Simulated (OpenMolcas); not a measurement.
**Au⁴⁺: multiconfigurational calculation**

System: Au⁴⁺.
Method: state-averaged CASSCF, active space 7 electrons in the shell 5d, basis ANO-R3, X2C scalar Hamiltonian, spin-orbit coupling by RASSI with atomic mean-field integrals (OpenMolcas).

### Input file
```
&GATEWAY
Coord
1

Au 0.0 0.0 0.0
Basis=ANO-R3
Group=XYZ
NoMove
AngMom=0.0 0.0 0.0
AMFI
&SEWARD
&RASSCF
FileOrb=start.orb
Symmetry=1
Spin=4
nActEl=7 0 0
Inactive=15 19
Ras2=5 0
CIRoot=10 10 1
SDav=10
CIMx=300
Iter=120 100
PrWF=0.3
OrbListing=Nothing
MaxOrb=0
Atom
>>> COPY $Project.JobIph JOB001
&RASSCF
FileOrb=start.orb
Symmetry=1
Spin=2
nActEl=7 0 0
Inactive=15 19
Ras2=5 0
CIRoot=40 40 1
SDav=40
CIMx=300
Iter=120 100
PrWF=0.3
OrbListing=Nothing
MaxOrb=0
Atom
CIOnly
>>> COPY $Project.JobIph JOB002
&RASSI
NrOfJobIphs=2 10 35
1 2 3 4 5 6 7 8 9 10
1 2 3 4 5 6 7 8 9 10 11 12 13 14 15 16 17 18 19 20 21 22 23 24 25 26 27
28 29 30 31 32 33 34 35
IphNames
JOB001
JOB002
EJob
SpinOrbit
DIPRint=1.0
SOCoupling=1000.0
Subsets=2
MEES
Property=10
'ANGMOM' 1 'ANGMOM' 2 'ANGMOM' 3 'MLTPL  1' 1 'MLTPL  1' 2 'MLTPL  1' 3
'AMFI' 1 'AMFI' 2 'AMFI' 3 'MLTPL  2' 6
SOProperty=3
'ANGMOM' 1 'ANGMOM' 2 'ANGMOM' 3
```

The file start.orb holds starting orbitals from an earlier step. A driver script formed the levels outside the program, from RASSI's spin-orbit matrix and the active-space energies, averaged over the components of each term or state.

Hardware: 1 CPU thread, shared host.

Command:
```bash
OMP_NUM_THREADS=1 MOLCAS_MEM=2252 MOLCAS_PROJECT=a pymolcas a.inp > a.log  # once for each step of the input, in one work folder
```

### The program's output (extracts)
```
--- SEWARD ---
Basis set label: AU.ANO-R...9S7P6D4F2G2H.

      Electronic valence basis set:
      ------------------
      Associated Effective Charge  79.000000 au
      Associated Actual Charge     79.000000 au
      Nuclear Model: Finite nucleus - Gaussian distribution
        Gaussian exponent, Xi/bohr**(-2):  1.42230E+08

      Shell  nPrim  nBasis  Cartesian Spherical Contaminant
         s      26       9        X
         p      20       7        X
         d      15       6                 X
         f      10       4                 X
         g       4       2                 X
         h       3       2                 X
                  Relativistic X2C integrals
                  Atomic mean-field integrals
--- RASSCF ---
Wave function specifications:
      -----------------------------

      Number of closed shell electrons          68
      Number of electrons in active shells       7
      Max number of holes in RAS1 space          0
      Max nr of electrons in RAS3 space          0
      Number of inactive orbitals               34
      Number of active orbitals                  5
      Number of secondary orbitals              89
      Spin quantum number                      1.5
      State symmetry                             1
Orbital specifications:
      -----------------------

      Symmetry species                           1   2
                                                ag  au
      Frozen orbitals                            0   0
      Inactive orbitals                         15  19
      Active orbitals                            5   0
      RAS1 orbitals                              0   0
      RAS2 orbitals                              5   0
      RAS3 orbitals                              0   0
      Secondary orbitals                        37  52
      Deleted orbitals                           0   0
      Number of basis functions                 57  71
      Number of CSFs                            10
      Number of root(s) required                10
      Iter CI   SX   CI       RASSCF       Energy    max ROT     max BLB   max BLB  Level Ln srch  Step   QN
          iter iter root      energy       change     param      element    value   shift minimum  type update
 Nr of preliminary CI iterations:   1
      Total energies have been shifted. Add               -19000.00 au
        1   1    2    0    -5.23166065    0.00E+00  -7.86E-09    2  23 1  4.52E-07   0.00   0.00    SX    NO
        2   1    2    0    -5.23166065   -5.82E-11   3.47E-09   10  38 2 -4.99E-08   0.00   0.00    SX    NO
        3   1    2    0    -5.23166065    5.82E-11   4.19E-09   10  38 2  3.24E-08   0.00   0.00    SX    NO
        4   1    2    0    -5.23166065   -5.09E-11   2.71E-09   10  38 2 -2.26E-08   0.00   0.00    SX    NO
      Convergence after  4 iterations
        5   1    2    0    -5.23166065    5.82E-11   2.71E-09   10  38 2  1.50E-08   0.00   0.00    SX    NO
      Natural orbitals and occupation numbers for root  1
      sym 1:   1.745024   1.254976   1.745024   1.000000   1.254976
      Natural orbitals and occupation numbers for root  2
      sym 1:   1.992879   1.007121   1.000000   1.007121   1.992879
      Natural orbitals and occupation numbers for root  3
      sym 1:   1.000000   1.919153   1.080847   1.080847   1.919153
::    RASSCF root number  1 Total energy: -19005.25169175
::    RASSCF root number  2 Total energy: -19005.25169175
::    RASSCF root number  3 Total energy: -19005.25169175
::    RASSCF root number  4 Total energy: -19005.25169175
::    RASSCF root number  5 Total energy: -19005.25169175
::    RASSCF root number  6 Total energy: -19005.25169175
::    RASSCF root number  7 Total energy: -19005.25169175
::    RASSCF root number  8 Total energy: -19005.18492143
::    RASSCF root number  9 Total energy: -19005.18492143
::    RASSCF root number 10 Total energy: -19005.18492143
--- RASSCF ---
Wave function specifications:
      -----------------------------

      Number of closed shell electrons          68
      Number of electrons in active shells       7
      Max number of holes in RAS1 space          0
      Max nr of electrons in RAS3 space          0
      Number of inactive orbitals               34
      Number of active orbitals                  5
      Number of secondary orbitals              89
      Spin quantum number                      0.5
      State symmetry                             1
Orbital specifications:
      -----------------------

      Symmetry species                           1   2
                                                ag  au
      Frozen orbitals                            0   0
      Inactive orbitals                         15  19
      Active orbitals                            5   0
      RAS1 orbitals                              0   0
      RAS2 orbitals                              5   0
      RAS3 orbitals                              0   0
      Secondary orbitals                        37  52
      Deleted orbitals                           0   0
      Number of basis functions                 57  71
      Number of CSFs                            40
      Number of root(s) required                40
      Iter CI   SX   CI       RASSCF       Energy    max ROT     max BLB   max BLB  Level Ln srch  Step   QN
          iter iter root      energy       change     param      element    value   shift minimum  type update
 Nr of preliminary CI iterations:   1
        1   1    0    0-19005.12804614    0.00E+00   0.00E+00   17  26 1 -8.01E-03*  0.00   0.00    SX    NO
      Natural orbitals and occupation numbers for root  1
      sym 1:   1.385769   1.532793   1.318397   1.298442   1.464598
      Natural orbitals and occupation numbers for root  2
      sym 1:   1.401927   1.303847   1.310854   1.527467   1.455905
      Natural orbitals and occupation numbers for root  3
      sym 1:   1.476359   1.522962   1.397052   1.304081   1.299546
::    RASSCF root number  1 Total energy: -19005.17845905
::    RASSCF root number  2 Total energy: -19005.17845905
::    RASSCF root number  3 Total energy: -19005.17845905
::    RASSCF root number  4 Total energy: -19005.17845905
::    RASSCF root number  5 Total energy: -19005.17845905
::    RASSCF root number  6 Total energy: -19005.17845905
::    RASSCF root number  7 Total energy: -19005.17845905
::    RASSCF root number  8 Total energy: -19005.17845905
::    RASSCF root number  9 Total energy: -19005.17845905
::    RASSCF root number 10 Total energy: -19005.15620228
::    RASSCF root number 11 Total energy: -19005.15620228
::    RASSCF root number 12 Total energy: -19005.15620228
::    RASSCF root number 13 Total energy: -19005.15620228
::    RASSCF root number 14 Total energy: -19005.15620228
::    RASSCF root number 15 Total energy: -19005.15620228
::    RASSCF root number 16 Total energy: -19005.15620228
::    RASSCF root number 17 Total energy: -19005.15620228
::    RASSCF root number 18 Total energy: -19005.15620228
::    RASSCF root number 19 Total energy: -19005.15620228
::    RASSCF root number 20 Total energy: -19005.15620228
::    RASSCF root number 21 Total energy: -19005.15620228
::    RASSCF root number 22 Total energy: -19005.15620228
::    RASSCF root number 23 Total energy: -19005.15620228
::    RASSCF root number 24 Total energy: -19005.14675521
::    RASSCF root number 25 Total energy: -19005.14675521
::    RASSCF root number 26 Total energy: -19005.14675521
::    RASSCF root number 27 Total energy: -19005.14675521
::    RASSCF root number 28 Total energy: -19005.14675521
::    RASSCF root number 29 Total energy: -19005.08943196
::    RASSCF root number 30 Total energy: -19005.08943196
--- RASSI ---
SPIN-FREE ENERGIES:
  (Shifted by EMIN (a.u.) =     -19005.2516917451)

 SF State       Relative EMIN(au)   Rel lowest level(eV)    D:o, cm**(-1)      L_eff

     1             0.0000000000        0.0000000000              0.0000         3.0
     2             0.0000000000        0.0000000000              0.0000         3.0
     3             0.0000000000        0.0000000000              0.0000         3.0
     4             0.0000000000        0.0000000000              0.0000         3.0
     5             0.0000000000        0.0000000000              0.0000         3.0
     6             0.0000000000        0.0000000000              0.0000         3.0
     7             0.0000000000        0.0000000000              0.0000         3.0
     8             0.0667703161        1.8169128623          14654.3905         1.0
     9             0.0667703161        1.8169128623          14654.3905         1.0
    10             0.0667703161        1.8169128623          14654.3905         1.0
    11             0.0732326965        1.9927631909          16072.7191         4.0
    12             0.0732326965        1.9927631909          16072.7191         4.0
    13             0.0732326965        1.9927631909          16072.7191         4.0
    14             0.0732326965        1.9927631909          16072.7191         4.0
    15             0.0732326965        1.9927631909          16072.7191         4.0
    16             0.0732326965        1.9927631909          16072.7191         4.0
    17             0.0732326965        1.9927631909          16072.7191         4.0
    18             0.0732326965        1.9927631909          16072.7191         4.0
    19             0.0732326965        1.9927631909          16072.7191         4.0
    20             0.0954894685        2.5984008111          20957.5159         4.2
    21             0.0954894685        2.5984008111          20957.5159         5.0
    22             0.0954894685        2.5984008111          20957.5159         4.9
    23             0.0954894685        2.5984008111          20957.5159         4.0
    24             0.0954894685        2.5984008111          20957.5159         4.0
    25             0.0954894685        2.5984008111          20957.5159         4.4
    26             0.0954894685        2.5984008111          20957.5159         3.8
    27             0.0954894685        2.5984008111          20957.5159         5.0
    28             0.0954894685        2.5984008111          20957.5159         4.5
    29             0.0954894685        2.5984008111          20957.5159         4.1
    30             0.0954894685        2.5984008111          20957.5159         4.6
    31             0.0954894685        2.5984008111          20957.5159         4.6
    32             0.0954894685        2.5984008111          20957.5159         4.0
    33             0.0954894685        2.5984008111          20957.5159         4.6
    34             0.1049365374        2.8554686495          23030.9079         2.0
    35             0.1049365374        2.8554686495          23030.9079         2.0
    36             0.1049365374        2.8554686495          23030.9079         2.0
    37             0.1049365374        2.8554686495          23030.9079         2.0
    38             0.1049365374        2.8554686495          23030.9079         2.0
    39             0.1622597847        4.4153136736          35611.9064         3.0
    40             0.1622597847        4.4153136736          35611.9064         3.0
Eigenvalues of complex Hamiltonian:
   -----------------------------------
  (Shifted by EMIN (a.u.) =     -19005.2516917451)

 SO State       Relative EMIN(au)   Rel lowest level(eV)    D:o, cm**(-1)     J-value

     1            -0.0594893775        0.0000000000              0.0000         4.3
     2            -0.0594893775        0.0000000000              0.0000         3.2
     3            -0.0594893775        0.0000000000              0.0000         3.4
     4            -0.0594893775        0.0000000000              0.0000         4.3
     5            -0.0594893775        0.0000000000              0.0000         4.2
     6            -0.0594893775        0.0000000000              0.0000         3.8
     7            -0.0594893775        0.0000000000              0.0000         3.6
     8            -0.0594893775        0.0000000000              0.0000         3.4
     9            -0.0594893775        0.0000000000              0.0000         3.0
    10            -0.0594893775        0.0000000000              0.0000         2.3
    11            -0.0054993552        1.4691433512          11849.4402         2.5
    12            -0.0054993552        1.4691433512          11849.4402         2.7
    13            -0.0054993552        1.4691433512          11849.4402         3.3
    14            -0.0054993552        1.4691433512          11849.4402         2.3
    15            -0.0054993552        1.4691433512          11849.4402         2.8
    16            -0.0054993552        1.4691433512          11849.4402         2.8
    17            -0.0054993552        1.4691433512          11849.4402         2.9
    18            -0.0054993552        1.4691433512          11849.4402         3.0
    19             0.0035428743        1.7151949502          13833.9802         1.2
    20             0.0035428743        1.7151949502          13833.9802         1.2
    21             0.0035428743        1.7151949503          13833.9802         1.2
    22             0.0035428743        1.7151949503          13833.9802         1.0
    23             0.0092110198        1.8694330481          15077.9944         2.3
    24             0.0092110198        1.8694330482          15077.9944         2.2
    25             0.0092110198        1.8694330482          15077.9944         2.0
    26             0.0092110198        1.8694330481          15077.9944         1.6
    27             0.0092110198        1.8694330481          15077.9944         1.5
    28             0.0092110198        1.8694330482          15077.9944         2.1
    29             0.0365958647        2.6146126384          21088.2731         1.3
    30             0.0365958647        2.6146126383          21088.2731         1.0
    31             0.0365958647        2.6146126384          21088.2731         1.3
    32             0.0365958647        2.6146126383          21088.2731         1.0
    33             0.0472120992        2.9034950964          23418.2673         3.6
    34             0.0472120992        2.9034950964          23418.2673         3.2
    35             0.0472120992        2.9034950963          23418.2673         3.2
    36             0.0472120992        2.9034950963          23418.2673         3.3
    37             0.0472120992        2.9034950965          23418.2673         4.0
    38             0.0472120992        2.9034950965          23418.2673         4.0
    39             0.0472120992        2.9034950964          23418.2673         3.3
    40             0.0472120992        2.9034950964          23418.2673         3.7
    41             0.0472120992        2.9034950963          23418.2673         3.7
Weights of the five most important spin-orbit-free states for each spin-orbit state.

 SO State  Total energy (au)           Spin-free states, spin, and weights
 -------------------------------------------------------------------------------------------------------
    1        -0.059489       7 1.5  0.3309    2 1.5  0.1514    4 1.5  0.1449    5 1.5  0.0894    3 1.5  0.0583
    2        -0.059489       4 1.5  0.1658    1 1.5  0.1501    2 1.5  0.1249    6 1.5  0.1092    7 1.5  0.1091
    3        -0.059489       2 1.5  0.1932    1 1.5  0.1759    5 1.5  0.1612    6 1.5  0.1509    7 1.5  0.0653
    4        -0.059489       7 1.5  0.3461    4 1.5  0.2049    2 1.5  0.1188    5 1.5  0.0665    6 1.5  0.0536
    5        -0.059489       5 1.5  0.2408    6 1.5  0.1553    3 1.5  0.1399    1 1.5  0.1222    4 1.5  0.1065
    6        -0.059489       7 1.5  0.1682    3 1.5  0.1537    5 1.5  0.1530    4 1.5  0.1384    2 1.5  0.1159
    7        -0.059489       6 1.5  0.2784    3 1.5  0.2284    5 1.5  0.1395    2 1.5  0.0662    4 1.5  0.0537
    8        -0.059489       3 1.5  0.3082    6 1.5  0.2699    2 1.5  0.0773    1 1.5  0.0629    5 1.5  0.0527
    9        -0.059489       1 1.5  0.2913    2 1.5  0.1738    5 1.5  0.1170    4 1.5  0.1102    7 1.5  0.0637
   10        -0.059489       1 1.5  0.2656    4 1.5  0.1801    2 1.5  0.1392    5 1.5  0.0898    3 1.5  0.0806
   11        -0.005499       1 1.5  0.2238    3 1.5  0.1956    4 1.5  0.1812    2 1.5  0.1351    6 1.5  0.1168
   12        -0.005499       4 1.5  0.2276    2 1.5  0.2122    6 1.5  0.1836    7 1.5  0.1076    5 1.5  0.0811
```

### Spin-orbit levels, grouped by J and assigned

| Configuration | Level | E (cm⁻¹) | LS purity (%) | Landé g |
| --- | --- | --- | --- | --- |
| 5d⁷ | ⁴F₉/₂ | 0 | 84 | 1.297 |
| 5d⁷ | ⁴F₇/₂ | 11,850 | 96 | 1.225 |
| 5d⁷ | J = 3/2 (even, mixed) | 13,830 | 34 | 1.008 |
| 5d⁷ | ⁴F₅/₂ | 15,080 | 72 | 1.088 |
| 5d⁷ | J = 3/2 (even, mixed) | 21,090 | 45 | 1.030 |
| 5d⁷ | ²G₉/₂ | 23,420 | 58 | 1.087 |
| 5d⁷ | ⁴P₅/₂ | 24,000 | 88 | 1.537 |
| 5d⁷ | ⁴P₁/₂ | 27,400 | 67 | 2.000 |
| 5d⁷ | ²H₁₁/₂ | 30,990 | 100 | 1.091 |
| 5d⁷ | ²G₇/₂ | 32,370 | 86 | 0.927 |
| 5d⁷ | J = 3/2 (even, mixed) | 37,330 | 42 | 1.238 |
| 5d⁷ | ²D₅/₂ | 37,780 | 74 | 1.199 |
| 5d⁷ | ²P₁/₂ | 43,390 | 67 | 1.336 |
| 5d⁷ | ²H₉/₂ | 43,710 | 71 | 0.971 |

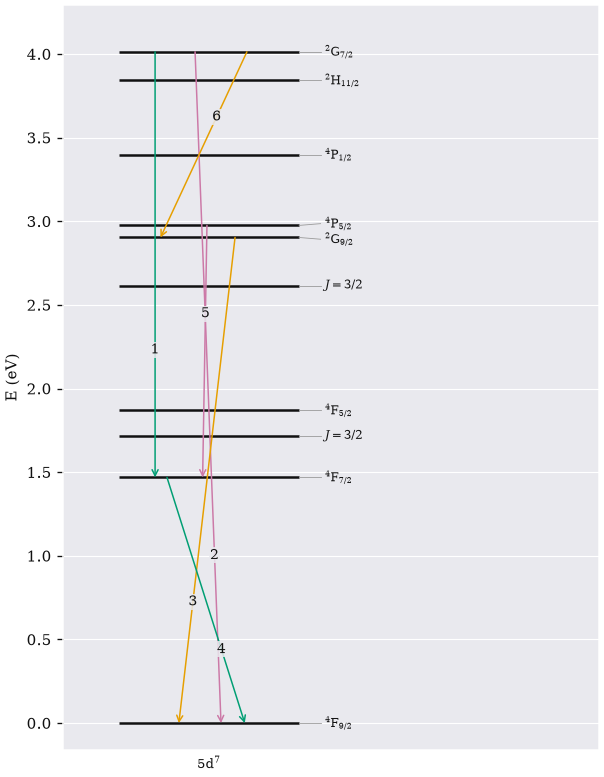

Figure 1. Levels of Au⁴⁺ with 6 numbered transitions. Rates are at computed energies.

```csv
No.,Upper,Lower,Type,λ (vacuum),A (s⁻¹)
1,5d⁷ ²G₇/₂,5d⁷ ⁴F₇/₂,M1,487 nm,14
2,5d⁷ ²G₇/₂,5d⁷ ⁴F₉/₂,M1,309 nm,8.4
3,5d⁷ ²G₉/₂,5d⁷ ⁴F₉/₂,M1,427 nm,66
4,5d⁷ ⁴F₇/₂,5d⁷ ⁴F₉/₂,M1,844 nm,51
5,5d⁷ ⁴P₅/₂,5d⁷ ⁴F₇/₂,M1,823 nm,9.4
6,5d⁷ ²G₇/₂,5d⁷ ²G₉/₂,M1,1120 nm,6.9
```

Line 3 has the largest rate; it falls in the visible region.

### Summary

| quantity | value |
| --- | --- |
| outcome | converged |
| lowest level | 5d⁷ ⁴F₉/₂ |
| first excited level | 5d⁷ ⁴F₇/₂, 11,849 cm⁻¹ |
| energy of the lowest spin-free term | −19005.25169 hartree |
| energy of the lowest spin-orbit level | −19005.31118 hartree |
| largest spread among components of a term | 0.0 cm⁻¹ |
| wall time | 19 s |

### Remarks

Without dynamic correlation the splittings between terms come out too large, often by 20 to 50 %. Caveats: only configurations of the active space are included; spin-free states above about 57,000 cm⁻¹ are left out of the spin-orbit step.
